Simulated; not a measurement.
**CdO (Monteponite, Fm-3m): phonons and vibrational spectra**

Task: relax CdO (Monteponite, Fm-3m), then find its harmonic phonons.

Main program and level: unnamed code; DFT PBEsol, scalar-relativistic, plane waves, PAW.

The experiments to compare with:

For CdO, rocksalt (literature value from the 1960s), “Correlations of charge neutrality level with electronic structure and p-d hybridization” (2017, pmc:5244377) quotes earlier work: infrared mode (zone-centre TO) 262 cm⁻¹ [Literature value from 1960s infrared work, described only as suggested; sample details …].

**1. Starting point**

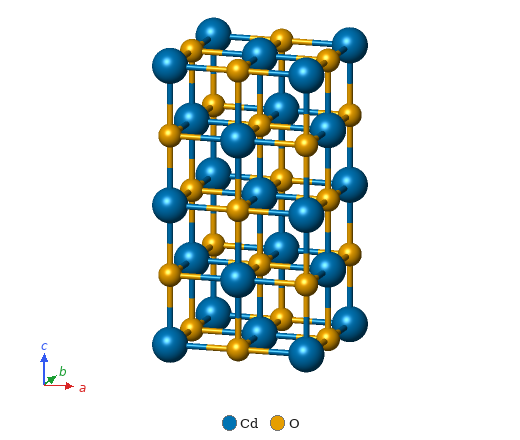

The starting structure, seen slightly off an axis (cadmium blue, oxygen orange). 1×1×2 cells are drawn. This picture shows the conventional cell, with its axes. Some periodic images of atoms are drawn too.

**2. Relaxation**

The cell and atoms are relaxed, since residual forces and stress would shift the frequencies.

The input, input.yaml:

```yaml
crystal:
  lattice:
    - [0.0, 2.3495, 2.3495]
    - [2.3495, 0.0, 2.3495]
    - [2.3495, 2.3495, 0.0]
  atoms:
    - { symbol: Cd, position: [0.0, 0.0, 0.0] }
    - { symbol: O, position: [0.5, 0.5, 0.5] }
kpoints:
  mp_grid: { grid: [18, 18, 18] }
hamiltonian:
  xc: pbesol
scf:
  occupations: { method: gaussian, width: 0.1 }
output:
  forces: true
  stress: true
  eigenvalues: true
relax:
  adjacent_minimum: "off"
  f_tol: 0.005
  max_steps: 80
  cell: { stress_tol: 0.05 }
```

Launch:

```bash
> dft run input.yaml --threads 4 --pin off --max-ram 7168MiB --backend cpu --events-out ev --progress --plain --runs-dir out
```

Numbers of over 12 decimals in the logs are rounded to 6 here.

The program printed:

```text
Engine: dft, aarch64-unknown-linux-gnu
Pseudopotentials: kind: paw
Pseudopotential: Cd, paw, valence charge 20, recommended cutoff 420 eV (normal), Cd.paw
Pseudopotential: O, paw, valence charge 6, recommended cutoff 420 eV (normal), O.paw
Functional definition: PBEsol
  exchange = pbesol_x
  correlation = pbesol_c
Crystal: 2 atoms, lattice volume = 25.939 Å³
Basis set: ecut = 420 eV, 531 PW (Γ), exchange–correlation on 48×48×48 points (8 copies of the dense FFT grid, shifted against one another)
Bands: 17, of which v1, the nominal top of the filled ones, is band 13 counted from 1 (12 counted from 0)
Symmetry: 48 space group operations
Space group: Fm-3m (ITA 225), of the structure as read, at distance tolerance 3.0e-5 Å
k-points: 195 of 5832
Non-local potential: Cd, projectors of the file, l = 0: 3, l = 1: 2, l = 2: 2, l = 3: 1
Non-local potential: O, projectors of the file, l = 0: 2, l = 1: 2, l = 2: 1
PAW form: soft (Blöchl's): semilocal exchange-correlation on the pseudo side does not see the compensation charge
PAW frozen core: Cd, regenerated for the run's functional, and the local potential with it (the file was generated under x = pbe(κ = 0.804, μ = 0.219515), c = pbe(β = 0.066725))
PAW frozen core: O, regenerated for the run's functional, and the local potential with it (the file was generated under x = pbe(κ = 0.804, μ = 0.219515), c = pbe(β = 0.066725))
PAW one-centre angular grid: Cd, 590 points (default); XC on 64 Gauss nodes
PAW one-centre angular grid: O, 110 points (default); XC on 64 Gauss nodes
Initial density: superposition of atomic densities (neutral atoms: chi_scale 0, normalization atom), corrected by the library's trained network
Initial wavefunctions: pseudopotential atomic-orbital guess
Functional: x = pbesol(κ = 0.804, μ = 0.123457), c = pbesol(β = 0.046)
SCF iter   1: F=—  HF=-8744.499370 eV  |F-HF|=—  |Δ(HF+E_count)|=         —  Δρ=1.63e-2  dr2=5.89e-2  ethr=1.77e-3  ⟨swp⟩=4.6  Hψ=14303  notcnv=0
preconditioner: auto → none  [insulator: Δε(μ)=0.325 eV  Ē_g=15.242 eV  σ=0.100 eV  W_gap=0.80  n_scr=14 (ndim 8)  ℏωp=30.9 eV  f_vac=0.000  D(μ)=0.14/eV (n_scr^D=0)  ε∞_Penn≈5.1]
SCF iter   2: F=—  HF=-8744.485949 eV  |F-HF|=—  |Δ(HF+E_count)|=   1.34e-2  Δρ=5.27e-3  dr2=7.47e-3  ethr=2.27e-4  ⟨swp⟩=2.0  Hψ=5271  notcnv=0
SCF iter   3: F=—  HF=-8744.484291 eV  |F-HF|=—  |Δ(HF+E_count)|=   1.66e-3  Δρ=1.02e-3  dr2=1.66e-4  ethr=2.87e-5  ⟨swp⟩=2.0  Hψ=3921  notcnv=0
SCF iter   4: F=—  HF=-8744.484241 eV  |F-HF|=—  |Δ(HF+E_count)|=   4.96e-5  Δρ=3.05e-4  dr2=1.09e-5  ethr=6.37e-7  ⟨swp⟩=2.6  Hψ=6113  notcnv=0
SCF iter   5: F=—  HF=-8744.484230 eV  |F-HF|=—  |Δ(HF+E_count)|=   1.14e-5  Δρ=2.10e-5  dr2=8.00e-8  ethr=4.20e-8  ⟨swp⟩=1.5  Hψ=4038  notcnv=0
SCF iter   6: F=-8744.484230 eV  HF=-8744.484230 eV  |F-HF|=4.20e-10  |Δ(HF+E_count)|=   1.61e-9  Δρ=2.09e-6  dr2=2.93e-10  ethr=3.08e-10  ⟨swp⟩=2.0  Hψ=11585  notcnv=0
SCF 1 converged in 6 iterations: F = -8744.484230 eV  dr2 = 2.93e-10
  greatest PAW one-centre occupation: 1.000 electrons in one spin orbital (limit 2), on the Cd atom at site 0 (counted from 0), in its partial waves of l = 0
relax step   1: F+E_penalty+E_count = -8744.48423005 eV  Δ(F+E_penalty+E_count) = +0.000e0 eV  max|allowed force component| = 1.308e-29 eV/Å  Δτ_max = 0.0000 Å  P = -0.786 GPa  Ω = 25.939 Å³  (6 SCF iters, dr2 threshold 1.00e-7 eV, accepted)
Crystal: 2 atoms, lattice volume = 25.770 Å³
Initial density: handed on by an earlier stage of this run
Initial wavefunctions: those handed on with the density
iter 1 solved again at ethr=2.61e-7 eV; its pass at ethr=3.10e-3 eV (dr2=6.78e-5 eV) is discarded
SCF iter   1: F=—  HF=-8744.485120 eV  |F-HF|=—  |Δ(HF+E_count)|=         —  Δρ=4.56e-4  dr2=4.40e-5  ethr=2.61e-7  ⟨swp⟩=2.0  Hψ=18479  notcnv=0
preconditioner: auto → Kerker (q_TF=auto, 2.732 Å⁻¹)  [metal: Δε(μ)=0.093 eV  Ē_g=15.353 eV  σ=0.100 eV  W_gap=0.47  n_scr=14 (ndim 8)  ℏωp=31.0 eV  f_vac=0.000  D(μ)=0.12/eV (n_scr^D=0)]
SCF iter   2: F=—  HF=-8744.485109 eV  |F-HF|=—  |Δ(HF+E_count)|=   1.11e-5  Δρ=2.05e-4  dr2=1.05e-5  ethr=1.69e-7  ⟨swp⟩=2.7  Hψ=5045  notcnv=0
SCF iter   3: F=—  HF=-8744.485107 eV  |F-HF|=—  |Δ(HF+E_count)|=   2.11e-6  Δρ=1.05e-4  dr2=2.44e-6  ethr=4.02e-8  ⟨swp⟩=2.0  Hψ=4387  notcnv=0
SCF iter   4: F=-8744.485107 eV  HF=-8744.485107 eV  |F-HF|=1.79e-8  |Δ(HF+E_count)|=   2.36e-7  Δρ=2.53e-5  dr2=1.22e-7  ethr=7.69e-10  ⟨swp⟩=2.0  Hψ=11723  notcnv=0
SCF 2 converged in 4 iterations: F = -8744.485107 eV  dr2 = 1.22e-7
relax step   2: F+E_penalty+E_count = -8744.48510667 eV  Δ(F+E_penalty+E_count) = -8.766e-4 eV  max|allowed force component| = 3.839e-29 eV/Å  Δτ_max = 0.0000 Å  P = +0.184 GPa  Ω = 25.770 Å³  energy of the carried Pulay correction = +5.563e-4 eV  (4 SCF iters, dr2 threshold 2.00e-7 eV, accepted)
Crystal: 2 atoms, lattice volume = 25.802 Å³
iter 1 solved again at ethr=7.98e-9 eV; its pass at ethr=3.10e-3 eV (dr2=2.07e-6 eV) is discarded
SCF iter   1: F=—  HF=-8744.485020 eV  |F-HF|=—  |Δ(HF+E_count)|=         —  Δρ=9.42e-5  dr2=1.39e-6  ethr=7.98e-9  ⟨swp⟩=2.0  Hψ=18379  notcnv=0
preconditioner: auto → Kerker (q_TF=auto, 2.732 Å⁻¹)  [metal: Δε(μ)=0.089 eV  Ē_g=15.340 eV  σ=0.100 eV  W_gap=0.45  n_scr=14 (ndim 8)  ℏωp=31.0 eV  f_vac=0.000  D(μ)=0.12/eV (n_scr^D=0)]
SCF iter   2: F=—  HF=-8744.485019 eV  |F-HF|=—  |Δ(HF+E_count)|=   9.07e-7  Δρ=3.60e-5  dr2=2.29e-7  ethr=5.35e-9  ⟨swp⟩=2.0  Hψ=4909  notcnv=0
SCF iter   3: F=-8744.485019 eV  HF=-8744.485019 eV  |F-HF|=2.23e-8  |Δ(HF+E_count)|=   4.86e-8  Δρ=1.80e-5  dr2=5.43e-8  ethr=3.27e-10  ⟨swp⟩=3.3  Hψ=9241  notcnv=0
SCF 3 converged in 3 iterations: F = -8744.485019 eV  dr2 = 5.43e-8
relax step   3: F+E_penalty+E_count = -8744.48501915 eV  Δ(F+E_penalty+E_count) = +8.752e-5 eV  max|allowed force component| = 4.944e-29 eV/Å  Δτ_max = 0.0000 Å  P = -0.003 GPa  Ω = 25.802 Å³  energy of the carried Pulay correction = +4.508e-4 eV  (3 SCF iters, dr2 threshold 8.51e-8 eV, accepted)
Initial wavefunctions: pseudopotential atomic-orbital guess (no wavefunctions were taken with the density)
iter 1 solved again at ethr=7.13e-9 eV; its pass at ethr=3.10e-3 eV (dr2=1.85e-6 eV) is discarded
SCF iter   1: F=—  HF=-8744.484552 eV  |F-HF|=—  |Δ(HF+E_count)|=         —  Δρ=5.39e-5  dr2=1.65e-7  ethr=7.13e-9  ⟨swp⟩=3.1  Hψ=23430  notcnv=0
SCF iter   2: F=—  HF=-8744.484552 eV  |F-HF|=—  |Δ(HF+E_count)|=   5.91e-7  Δρ=2.62e-5  dr2=5.53e-8  ethr=6.36e-10  ⟨swp⟩=2.0  Hψ=5072  notcnv=0
SCF iter   3: F=—  HF=-8744.484552 eV  |F-HF|=—  |Δ(HF+E_count)|=   9.26e-9  Δρ=9.09e-6  dr2=9.19e-9  ethr=2.13e-10  ⟨swp⟩=1.0  Hψ=3318  notcnv=0
SCF iter   4: F=—  HF=-8744.484552 eV  |F-HF|=—  |Δ(HF+E_count)|=   1.01e-9  Δρ=1.91e-6  dr2=6.10e-10  ethr=3.54e-11  ⟨swp⟩=2.0  Hψ=5071  notcnv=0
SCF iter   5: F=—  HF=-8744.484552 eV  |F-HF|=—  |Δ(HF+E_count)|=  1.75e-10  Δρ=5.28e-7  dr2=6.93e-11  ethr=2.35e-12  ⟨swp⟩=2.0  Hψ=5265  notcnv=0
SCF iter   6: F=-8744.484552 eV  HF=-8744.484552 eV  |F-HF|=3.64e-12  |Δ(HF+E_count)|=  5.46e-12  Δρ=1.45e-7  dr2=3.24e-12  ethr=1.00e-12  ⟨swp⟩=5.0  Hψ=11892  notcnv=0
SCF 4 converged in 6 iterations: F = -8744.484552 eV  dr2 = 3.24e-12
relax step   4: F+E_penalty+E_count = -8744.48455160 eV  Δ(F+E_penalty+E_count) = +4.676e-4 eV  max|allowed force component| = 5.785e-29 eV/Å  Δτ_max = 0.0000 Å  P = -0.028 GPa  Ω = 25.802 Å³  stress off target by 2.82e-2 GPa  SCF on the basis re-selected at this cell (its energy is not comparable with the rows above)  (6 SCF iters)
basis re-selected at this cell: Δ(F+E_penalty+E_count) = +4.676e-4 eV, ΔP = -0.026 GPa vs the last step (what re-selecting the basis moved, of the pressure what is left beyond the Pulay correction that the steps carried, after the strain that the cell walked since its last selection, with what the two solves' SCF thresholds leave and, on support functions, any second-order correction that the steps lacked; it is no m [...]
SCF converged after 6 iterations
Free energy (F): -8744.484552 eV
Harris-Foulkes:  -8744.484552 eV  (|F-HF|=3.64e-12)
Internal energy: -8744.483947 eV  (E = F + TS)
E sigma→0 (E₀):  -8744.484249 eV
Entropy (-TS):   -0.000604 eV (-0.302 meV/atom)
Fermi energy:    12.714237 eV
--- Per-component energies (eV) ---
  E_band       = -352.189480
  E_kinetic    = 678.908692
  E_local      = -3024.974600  (includes V_loc(G=0)·N_el)
  E_nonlocal   = 87.234953
  E_hartree    = 1399.327996
  E_xc         = -247.834301
  E_vxc        = -313.941313  (∫ρ·V_xc dr)
  E_paw        = -4167.812897  (= ΣΔE_a)
  E_vpaw       = -578.075599  (= ΣTr[D̂ρ^β])
  E_aug_tail   = 0.002368  (compensation charges beyond the density's cutoff)
  E_ewald      = -3469.713407
  E_core_change = 0.377248  (= ΣΔE_core)
  E_smearing   = -0.000604  (= −TS)
  E_closure    = 0.000000  (closes the sum)
  Σ components = -8744.484552   (vs F -8744.484552, Δ=0.00e0)
--- Forces (eV/Å), atoms counted from 1 ---
  atom   1  Cd    -0.00000000     0.00000000    -0.00000000
  atom   2  O      0.00000000    -0.00000000    -0.00000000
  max |Σ_I F_I| component: 9.47e-29 eV/Å
--- Stress (GPa, compression-positive) ---
       -0.028196      -0.000000       0.000000
       -0.000000      -0.028196      -0.000000
        0.000000      -0.000000      -0.028196
  P = ⅓ Tr σ = -0.0282 GPa (-0.282 kbar)
--- Band table (eV; the first three rows and the last of 195) ---
  k-point 0: bands = [... 9 lower, 6.2843, 11.2300, 11.2300, 11.2300, 12.1411, 26.9479, 29.5697, 29.5697]
  k-point 1: bands = [... 9 lower, 6.2586, 10.8238, 11.2770, 11.2770, 12.5924, 26.6404, 29.0758, 29.2751]
  k-point 2: bands = [... 9 lower, 6.2031, 10.2217, 11.4098, 11.4098, 13.3335, 25.7365, 28.5738, 28.5738]
  k-point 194: bands = [... 9 lower, 6.9032, 9.4145, 9.7332, 10.7217, 18.5166, 21.3255, 21.6096, 23.4097]
--- Relaxed structure (3 steps of the walk, 3 accepted, 1 SCFs on fresh bases) ---
  F+E_penalty+E_count = -8744.48455160 eV   max|allowed force component| = 5.785e-29 eV/Å   (the final SCF, on the basis selected at the relaxed cell)
  cell:  # Å, volume = 25.8023 Å³
    - [0, 2.345360, 2.345360]
    - [2.345360, 0, 2.345360]
    - [2.345360, 2.345360, 0]
  atoms:
    - { symbol: Cd, position: [0, 0, 0] }
    - { symbol: O, position: [0.500000, 0.500000, 0.500000] }
```

Elapsed: 4.8 s, on 4 threads of Arm Neoverse V1, shared host; peak memory 0.39 GiB.

Step by step:

```
step  energy less that of the first step (eV)  largest force component (eV/Å)  pressure (GPa)  volume (Å³)
   1                                   0.0000                          0.0000           -0.79        25.94
   2                                  -0.0009                          0.0000            0.18        25.77
   3                                  -0.0008                          0.0000            0.00        25.80
  4*                                  -0.0003                          0.0000           -0.03        25.80
```

Relaxation steps marked * repeat the geometry before them on a plane-wave basis chosen anew for their cell, so energy and pressure can jump there.

Forces are held to the 48 operations that the run works with; a distortion that breaks them can't arise in this run.

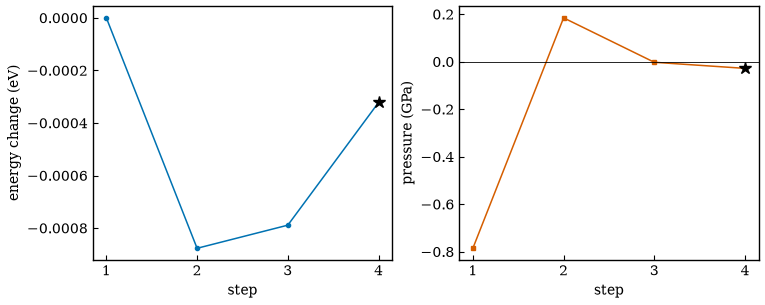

Energy and pressure along the relaxation. Stars mark steps on a basis chosen anew.

```
conventional cell, symmetrised  before  after  change
                         a (Å)   4.699  4.691  -0.2 %
                         b (Å)   4.699  4.691  -0.2 %
                         c (Å)   4.699  4.691  -0.2 %
              volume (Å³/atom)   12.97  12.90  -0.5 %
```

Final coordinates:

```
Cd O
1.0
     0.00000    2.34536    2.34536
     2.34536    0.00000    2.34536
     2.34536    2.34536    0.00000
Cd O
1 1
Direct
  0.00000 0.00000 0.00000
  0.50000 0.50000 0.50000
```

This step gave:

- pressure: -0.02820 GPa
- volume per atom: 12.90 Å³
- gap on the k-mesh: 0 eV

In this step the volume went from 12.97 to 12.90 Å³/atom.

**3. Tight relaxation**

Phonons need a cell at rest on their own settings, so the relaxation is repeated with tight tolerances on forces and stress on the k mesh and occupations of the first response run.

input.yaml, the sections that differ from step 2:

```yaml
crystal:
  lattice:
    - [0.0, 2.3453603848, 2.3453603848]
    - [2.3453603848, 0.0, 2.3453603848]
    - [2.3453603848, 2.3453603848, 0.0]
  atoms:
    - { symbol: Cd, position: [0.0, 0.0, 0.0] }
    - { symbol: O, position: [0.5, 0.5, 0.5] }
scf:
  occupations: { method: methfessel_paxton, width: 0.2 }
relax:
  adjacent_minimum: "off"
  f_tol: 0.001
  max_steps: 60
  cell: { stress_tol: 0.01 }
# kpoints, hamiltonian, output: as in step 2
```

The program printed:

```text
[...]
Crystal: 2 atoms, lattice volume = 25.802 Å³
Basis set: ecut = 420 eV, 531 PW (Γ), exchange–correlation on 48×48×48 points (8 copies of the dense FFT grid, shifted against one another)
Bands: 17, of which v1, the nominal top of the filled ones, is band 13 counted from 1 (12 counted from 0)
[... 1 set-up line as in the run before ...]
[...]
k-points: 195 of 5832
[...]
k-point 194: bands = [... 9 lower, 6.9104, 9.4201, 9.7388, 10.7281, 18.5257, 21.3339, 21.6180, 23.4191]
--- Relaxed structure (3 steps of the walk, 3 accepted, 1 SCFs on fresh bases) ---
[...]
cell:  # Å, volume = 25.7934 Å³
    - [0, 2.345091, 2.345091]
    - [2.345091, 0, 2.345091]
    - [2.345091, 2.345091, 0]
  atoms:
    - { symbol: Cd, position: [0, 0, 0] }
    - { symbol: O, position: [0.5, 0.5, 0.5] }
[key lines of the parts left out:]
SCF converged after 5 iterations
Free energy (F): -8744.482998 eV
Fermi energy:    12.689008 eV
P = ⅓ Tr σ = -0.0018 GPa (-0.018 kbar)
```

It took 4.7 s on 4 threads; peak memory 0.39 GiB; 17 s of CPU time.

Little changed from the start: no atom moved by 0.005 Å and no cell edge by 0.1 %.

Numbers from this step:

```
pressure : -0.001797 GPa
```

The forces vanish by symmetry and the pressure is -0.002 GPa, within the tolerances set. The cell now holds 12.90 Å³/atom.

**4. Modes at Γ**

The zone centre is the only wavevector solved here; it holds the modes that light can see, as far as symmetry allows. No field response is asked, since the mesh shows no gap.

input.yaml, the sections that differ from step 3:

```yaml
crystal:
  lattice:
    - [0.0, 2.3450911328, 2.3450911328]
    - [2.3450911328, 0.0, 2.3450911328]
    - [2.3450911328, 2.3450911328, 0.0]
  atoms:
    - { symbol: Cd, position: [0.0, 0.0, 0.0] }
    - { symbol: O, position: [0.5, 0.5, 0.5] }
output:
  eigenvalues: true
phonons:
  method: dfpt
# kpoints, hamiltonian, scf: as in step 3
# relax: removed
```

The program printed:

```text
[...]
Crystal: 2 atoms, lattice volume = 25.793 Å³
Basis set: ecut = 420 eV, 531 PW (Γ), exchange–correlation on 48×48×48 points (8 copies of the dense FFT grid, shifted against one another)
Bands: 17, of which v1, the nominal top of the filled ones, is band 13 counted from 1 (12 counted from 0)
[... 1 set-up line as in the run before ...]
k-points: 480 of 5832 (irreducible under 8 space group operations, time reversal used)
[...]
SCF iter   1: F=—  HF=-8744.497982 eV  |F-HF|=—  |Δ(HF+E_count)|=         —  Δρ=1.63e-2  dr2=5.81e-2  ethr=1.77e-3  ⟨swp⟩=4.1  Hψ=33976  notcnv=0
[...]
SCF iter   7: F=-8744.482998 eV  HF=-8744.482998 eV  |F-HF|=0.00e0  |Δ(HF+E_count)|=  4.13e-10  S|Δr|=    0.00e0  Δρ=7.41e-8  dr2=6.10e-13  ethr=1.00e-12  ⟨swp⟩=5.0  Hψ=32711  notcnv=0
SCF 1 converged in 7 iterations: F = -8744.482998 eV  dr2 = 6.10e-13
[...]
DFPT response loops at Γ: preconditioner auto → Kerker (q_TF=auto, 2.732 Å⁻¹) (partly filled bands, converged f_vac=0.000); β = 1.00, the filter's whole step (`scf.mixing.beta` (0.50) is not read by the response loops under this deck's `scf.mixing.preconditioner`; to damp them name `kerker` or `kerker_dos`, under which they read `scf.mixing.beta`, and type it under 1.00, their step now; both keys bind the ground state too); Broyden in place of MSR1
SCF converged after 7 iterations
[...]
Free energy (F): -8744.482998 eV
[...]
Internal energy: -8744.485655 eV  (E = F + TS)
E sigma→0 (E₀):  -8744.483662 eV
Entropy (-TS):   0.002657 eV (1.329 meV/atom)
Fermi energy:    12.689008 eV
[...]
--- Band table (eV; the first three rows and the last of 480) ---
  k-point 0: bands = [... 9 lower, 6.2908, 11.2359, 11.2359, 11.2359, 12.1489, 26.9551, 29.5791, 29.5791]
  k-point 1: bands = [... 9 lower, 6.2650, 10.8299, 11.2829, 11.2829, 12.6000, 26.6479, 29.0856, 29.2848]
  k-point 2: bands = [... 9 lower, 6.2094, 10.2277, 11.4159, 11.4159, 13.3411, 25.7446, 28.5838, 28.5838]
  k-point 479: bands = [... 9 lower, 6.9104, 9.4201, 9.7388, 10.7281, 18.5257, 21.3339, 21.6180, 23.4191]
--- Phonons (Γ-DFPT): 2 representative perturbations + reference, on 480 of 5832 k-points (Σ response iterations 8) ---
  k mesh reduced under 8 symmetry operations, with k and −k counted as one. Each operation leaves every solved perturbation unchanged. A smaller set is not used because it would not reduce the number of displacements times k-points to solve
  ASR residual: 3.025e-5 → 0.000e0 eV/Å²; symmetrization residual: 8.702e-7 eV/Å²
  ASR residual per site (eV/Å²): 1.55e-5 3.02e-5
  Γ frequencies (cm⁻¹): 0.00 0.00 0.00 253.22 253.22 253.22
  non-analytic LO–TO correction: not included (Born effective charges unavailable; polar crystals: no LO–TO splitting at Γ)
```

Elapsed: 16 s, on 4 threads; peak memory 0.8 GiB; 57 s of CPU time.

This step gave:

| Item | Value |
| --- | --- |
| sum-rule residual before enforcement | 3.02e-5 eV/Å² |
| point group | m-3m |
| highest optical mode at the zone centre (no LO-TO term) | 253.2 cm⁻¹ |
| lowest optical zone-centre mode | 253.2 cm⁻¹ |

Patterns of degenerate modes are one choice out of their space. Modes at Γ, with each element's share of the kinetic energy:

```
mode  frequency (cm⁻¹)  symmetry  Cd %  O %
   1               0.0  acoustic    88   12
   2               0.0  acoustic    88   12
   3               0.0  acoustic    88   12
   4             253.2       T1u    12   88
   5             253.2       T1u    12   88
   6             253.2       T1u    12   88
```

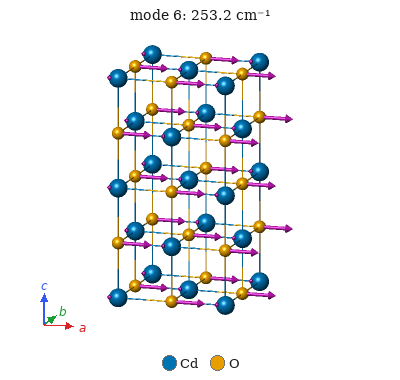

Displacement patterns of mode 6 at Γ; arrows are exaggerated. 1×1×2 conventional cells are drawn. Some periodic images of atoms are drawn too.

Before it was imposed, the acoustic sum rule was missed by 3.0e-5 eV/Å². Small misses are needed for a sound result but don't prove that mesh and cutoff are converged. The lowest optical mode is real, 253 cm⁻¹.

**5. Outcome**

```json
{
  "space group after relaxation (within 0.01 Å)": "Fm-3m",
  "volume per atom": "12.9 Å³",
  "electronic character": "no gap on this mesh",
  "highest optical mode at the zone centre (no LO-TO term)": "253 cm⁻¹",
  "lowest optical zone-centre mode": "253 cm⁻¹",
  "imaginary modes at Γ (the only wavevector solved)": "none"
}
```

**Reading.** The structure is stable against zone-centre distortions, since no mode there is imaginary; other wavevectors were not solved, so zone-boundary instabilities are untested. The optical modes at Γ form one degenerate level at 253 cm⁻¹. No dispersion was computed. The highest mode in this list at Γ, 253.2 cm⁻¹, is mostly motion of O (88 % of the kinetic energy). With no gap, or one that is small against the smearing, the frequencies hang on the k mesh and the smearing, most of all near Kohn anomalies. A semilocal functional can close a gap that the real compound would have, so the metallic treatment may be an artefact of the level. These are harmonic frequencies at zero temperature: anharmonic shifts, linewidths and thermal expansion are left out.

Comparison with the measured values:

| quantity | measured | PBEsol, PAW |
| --- | --- | --- |
| infrared mode, zone-centre TO (cm⁻¹) | 262 | 253 (-3.4 %) |

Measured values from pmc:5244377 (2017).

Verdict: The infrared mode is off by -3.4 %: fair agreement. The grades are ours: good and fair within 3 and 7 % for the infrared mode. For infrared mode the calculation has a static lattice, without zero-point motion or thermal expansion.

[Logs are printed without paths, hosts, clocks, repeated set-up lines and the standing remarks that a program may print on its own settings, such as how far it seeks lower states.]

[Hosts, paths, dates, database ids (printed as entryN), source tags and the programs' standing remarks are cut or masked in the printed files.]
